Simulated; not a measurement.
## Y2GaNi2: an electron-density study

Space group Immm; computed without spin polarisation. The cell comes from a database of computed structures, not from a measurement.

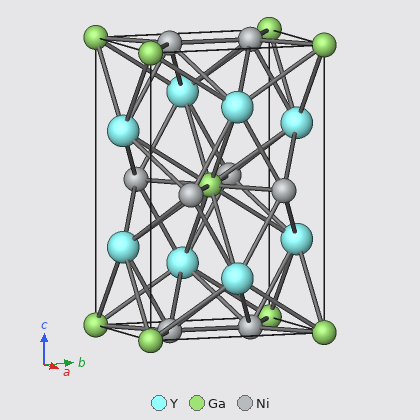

The conventional cell.

The calculation's input:

```
crystal:
  lattice:
    - [4.17116936, 0.0, 0.0]
    - [0.0, 5.33088234, 0.0]
    - [-2.08558468, -2.66544117, 4.12434875]
  atoms:
    - { symbol: "Y", position: [0.20212652, 0.70212652, 0.40425304] }
    - { symbol: "Y", position: [0.79787348, 0.29787348, 0.59574696] }
    - { symbol: Ga, position: [0.0, 0.0, 0.0] }
    - { symbol: Ni, position: [0.5, 0.26759145, 0.0] }
    - { symbol: Ni, position: [0.5, 0.73240855, 0.0] }
basis:
  ecutwfc: 500
  fft_grid_basis: typed
kpoints:
  mp_grid: { grid: [10, 10, 10] }
hamiltonian:
  xc: r2scan
  pseudopotentials: { kind: paw }
scf:
  occupations: { method: gaussian, width: 0.05 }
output:
  forces: true
  stress: true
  eigenvalues: true
  bader: true
  write_density: true
  volumetric_format: npy
  elf: true
```

Launched as:

```sh
dft run input.yaml --threads 2 --pin off --max-ram 4096MiB --backend cpu --events-out ev --progress --plain --runs-dir out
```

The picture shows the conventional cell (a = 4.17 Å, b = 5.33 Å, c = 8.25 Å, α = 90.00°, β = 90.00°, γ = 90.00°).

Method: DFT r2SCAN, scalar-relativistic, plane waves, PAW.

Core electrons are frozen (PAW), so the maps are meaningful between the atoms, not at the nuclei.

## 1. Bonding charge

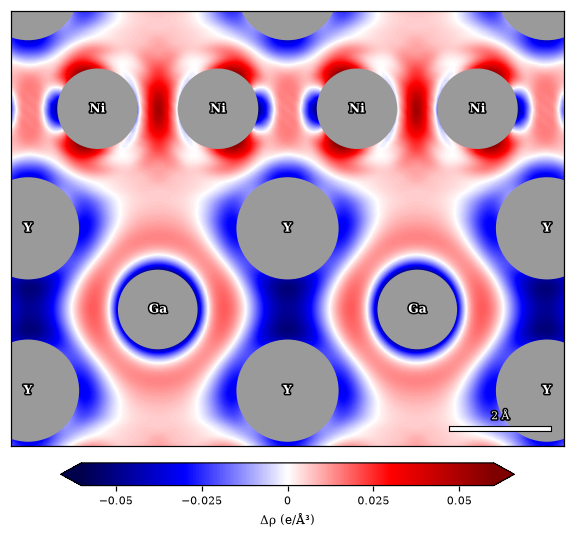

*Deformation density (self-consistent density less superposed neutral spherical atoms): a map on the (100) plane of the conventional cell, with grey discs over the atomic cores. Cores are masked to 1.0 Å (Y), 0.8 Å (Ga) and 0.8 Å (Ni).*

> Read the map: where is density gained and where lost?

Ni–Ni (2.48 Å): Δρ is +0.05 e/Å³ at the midpoint.
Ga–Ni (2.53 Å): Δρ is +0.03 e/Å³ at the midpoint (this contact isn't in the plane drawn).
Ni–Y (2.84 Å): Δρ is about zero at the midpoint.
Ga–Y (3.14 Å): Δρ is +0.007 e/Å³ at the midpoint.
Over the whole cell, outside the masked cores, the largest gain, 0.05 e/Å³, lies 1.2 Å from a nickel nucleus, and the largest loss, 0.05 e/Å³, lies 1.3 Å from an yttrium nucleus.
In all about 0.19 e an atom is rearranged against the free atoms.
Bader charges: Y +1.53, Ga −0.83 and Ni −1.11 e. Among metals such charges hang on how the charge between the atoms is shared out.

## 2. States by energy

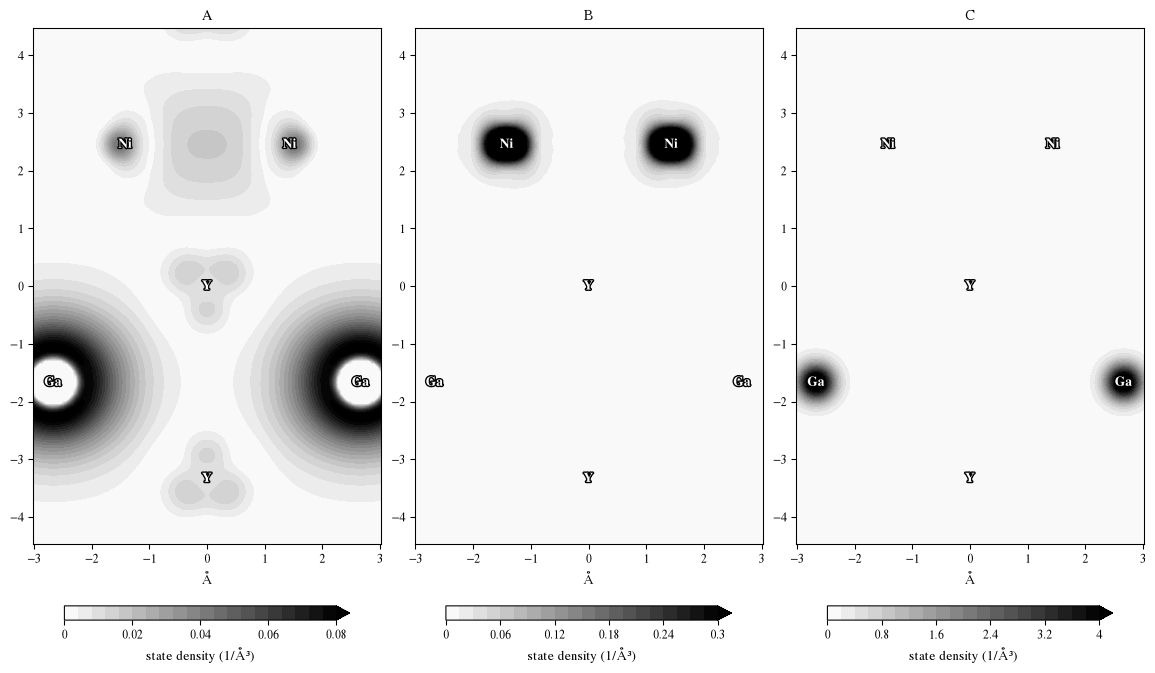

Y2GaNi2: densities of the states in three energy windows, on the (100) plane of the conventional cell.

> Match the panels to the energy ranges (zero at the Fermi level): −14.77 to −14.66 eV, −8.7 to −6.6 eV and −1.2 to 0.0 eV.

Panel A: −8.7 to −6.6 eV, a separate group of bands, mainly Ga 4s (50 %), Ni 4s (15 %) and Y 5s (15 %).
Panel B: −1.2 to 0.0 eV, the filled states just under the Fermi level, mainly Ni 3d (50 %), Y 4d (25 %) and Ga 4p (15 %).
Panel C: −14.77 to −14.66 eV, a separate group of bands (semicore or deep states), mainly Ga 3d (over 95 %).
The characters are Löwdin shares on a minimal set of atomic orbitals.

## 3. Taking out a sublattice

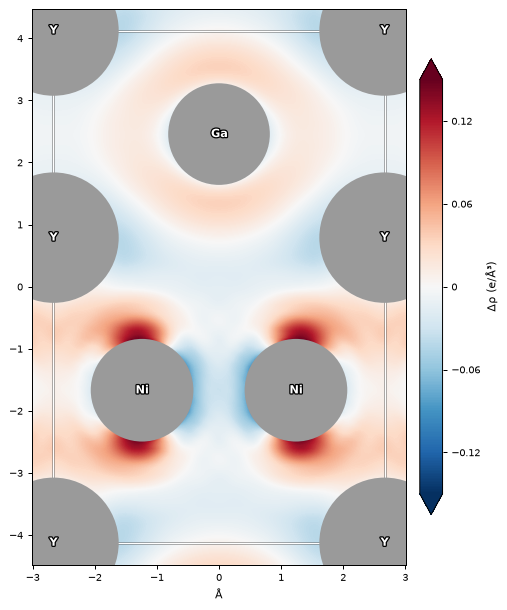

Density of the crystal less the densities of its Y sublattice and of the rest (Ga and Ni), each computed alone with the atoms in place (the rest with spin, the Y sublattice without): a map on the (100) plane of the conventional cell, with grey discs over the atomic cores. Cores are masked to 1.0 Å (Y), 0.8 Å (Ga) and 0.8 Å (Ni).

> How does charge move when the Y sublattice is put in?

Over the whole cell, outside the masked cores, the largest gain lies at the edge of the masked core of Ni, and the largest loss lies at the edge of the masked core of Ni.
- About 0.5 e is rearranged for each Y atom.
- By Bader's partition Y carries +1.53 e, so it gives electrons to the rest. Among metals such charges hang on how the charge between the atoms is shared out.

> How much energy binds the Y sublattice to the rest, with both frozen?

E(crystal) − E(Y sublattice) − E(rest) is −4.7 eV for each Y atom (negative: bound). The references are the frozen sublattices, not the elements, so this isn't a formation energy. A moment in a sublattice run without spin would make it less negative.

## 4. Moving an atom

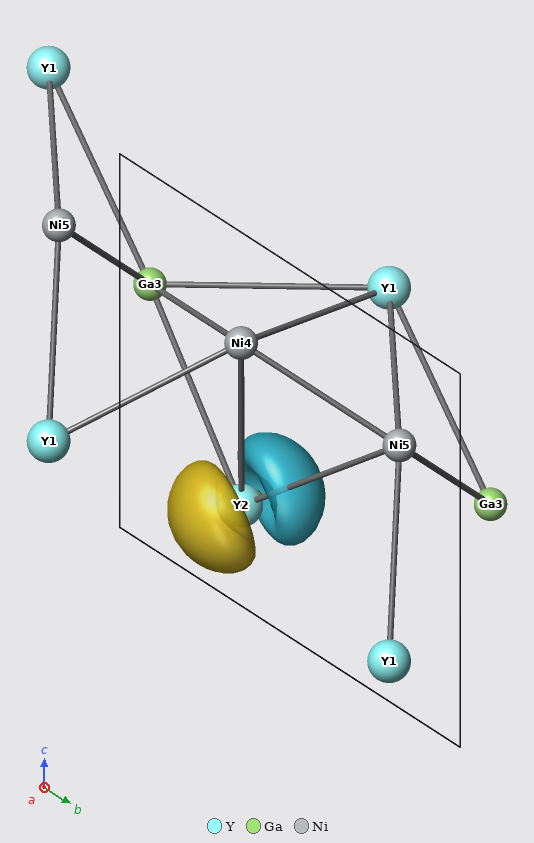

Y2GaNi2: one atom of the 5-atom cell (and its periodic copies) was moved a little. Density after less density before, yellow at +0.3 and cyan at −0.3 e/Å³, seen along the a axis; cell a = 4.17 Å, b = 5.33 Å, c = 5.34 Å, α = 119.97°, β = 113.01°, γ = 90.00°. The lobes lie largely inside the PAW sphere, where the density is a smoothed one.

> Which atom moved, and which way?

Y2 moved towards the yellow lobe, down and to the left in the picture. In the run the shift was 0.15 Å roughly along [0 −1 −1] in the axes of the cell drawn.

> What restoring force does the calculation give for this move?

The force on it changes by 0.87 eV/Å along the move, against it: a stiffness of about 5.8 eV/Å² for this sublattice shift.

## 5. Change of volume

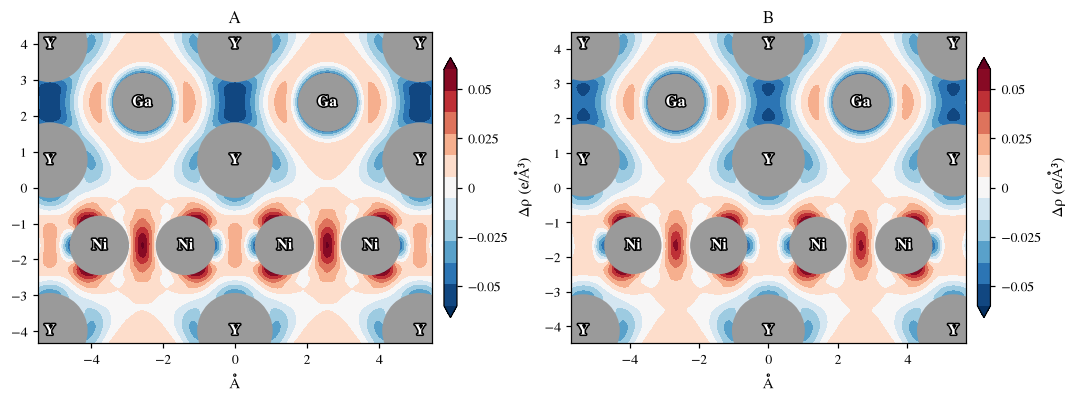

Y2GaNi2: deformation density on the (100) plane of the conventional cell at two volumes, with the same fractional coordinates and one colour scale. Grey discs cover the cores. Panel A has 90 % of the volume of panel B.

> What changes between the database cell and the scaled one?

From B to A, Ni–Ni goes from 2.48 to 2.39 Å, and Δρ at its midpoint from +0.05 to +0.06 e/Å³.
- From B to A, Ni–Y goes from 2.84 to 2.74 Å, and Δρ at its midpoint stays at about zero.
- The pressure is 0 GPa in B and 13 GPa in A.
- The rearranged charge is 0.19 e an atom in B and 0.18 e in A.

## 6. Putting it together

The two pressures give a mean stiffness −ΔP/Δln V of about 123 GPa over this range, with the atoms held at their fractional positions.

Run times: 2.5 min (base cell), 95 s (state densities), 21 min (the rest), 38 s (sublattice Y), 8.2 min (moved atom) and 2.3 min (scaled cell), on 2 threads of Arm Neoverse N1, on a shared host.
